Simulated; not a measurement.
# Bands of Ge along high-symmetry lines

Ge in the hexagonal space group P6₃/mmc; a = 3.998 Å and c = 6.599 Å. The plot shows bands computed with r²SCAN (a plane-wave cutoff of 500 eV and 6 × 6 × 4 k-points). Dots are the computed points. Zero is the top of the valence band.

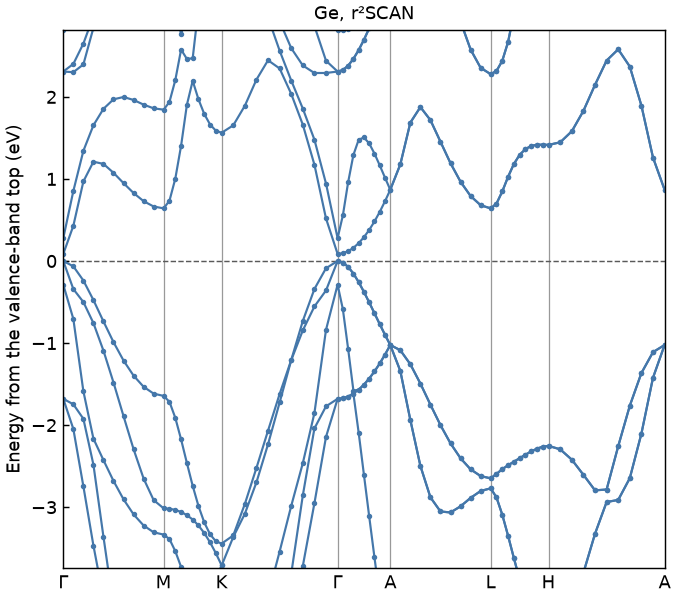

## Exercises

1. Where on the path does the valence band peak?
2. Where does the lowest empty state lie?
3. Is the gap on this path direct, and how large is it?

## Answers

1. At Γ.
2. At Γ.
3. Direct, 0.09 eV.

Spin–orbit coupling isn't included. This is not the usual form of Ge, which has the space group Fd3̄m.

The run (SCF and bands, r2SCAN, Ge, 4 atoms, k-mesh 6×6×4, cutoff 500 eV) took 6.8 s on 1 × NVIDIA H100 80GB HBM3 (shared by up to 6 runs) with 3 threads of AMD EPYC 7R13 (Zen 3), shared host.
